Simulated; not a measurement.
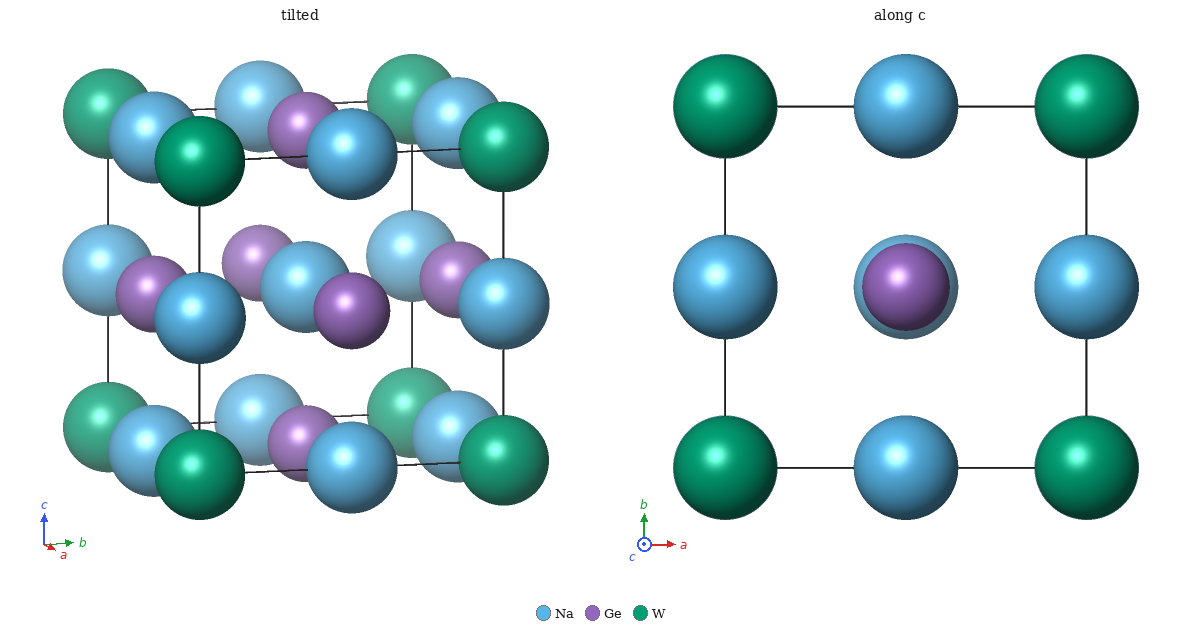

Spheres-only representation of a periodic structure, projected slightly off an axis and along the c axis. Thin lines show the conventional unit cell, with boundary atoms drawn in all their periodic places. Cell: a = 5.86 Å, b = 5.86 Å, c = 5.86 Å, α = 90.00°, β = 90.00°, γ = 90.00°.

Provenance: a structure type filled with these elements by a generator (whether the compound takes this form wasn't checked). Earlier steps of the study may have refined or changed the cell and positions. An electronic-structure calculation with the program was run on it.

Notes on the structure:

Its composition is Na$_{4}$Ge$_{3}$W. It is primitive cubic, space group Pm-3m (No. 221). One cell contains 4 Na, 3 Ge, 1 W, 8 atoms in all. The Ge atoms are each bonded to six Na in an octahedral arrangement at about 2.9 Å. The coordination shell of W holds six Na in an octahedral arrangement at about 2.9 Å. Na takes two kinds of site: 3d with four Ge and two W in an octahedral arrangement (about 2.9 Å to Ge, 2.9 Å to W); 1b with six Ge in an octahedral arrangement at about 2.9 Å.

Level of theory and settings: unnamed code, DFT PBE, scalar-relativistic, plane waves, PAW, a kinetic-energy cutoff of 420 eV, k-point mesh 6×6×6, Gaussian smearing of 0.1 eV, no spin polarisation.

Metal or not?

A metal: bands cross the Fermi level.

How are the electrons shared out in a Bader analysis?

Na +0.72 e; Ge -0.68 e; W -0.82 e.

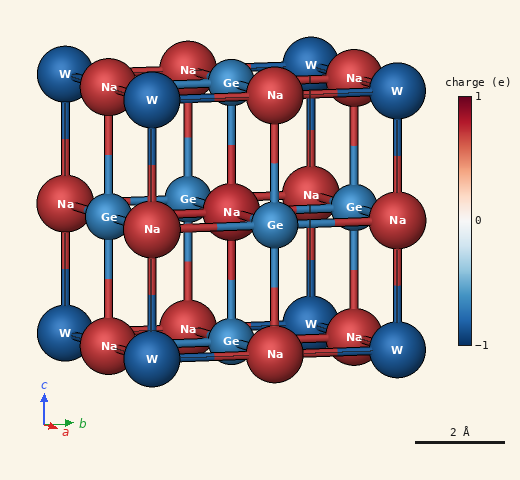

The atoms coloured by those charges. The run's cell of 8 atoms is drawn.

Has the structure come to rest?

Yes. All forces vanish to within 0.01 eV/Å. The pressure is 0.0 GPa, close to zero.

The PBE single point behind this (8 atoms in its input) needed 1.8 min on one thread of Arm Neoverse V1, with a peak memory of 0.82 GiB. The command was `dft run input.yaml --threads 1 --pin off --max-ram 2048MiB --backend cpu --events-out ev --progress --plain --runs-dir out`. The host was shared, so the time is rough. The program was a development build.
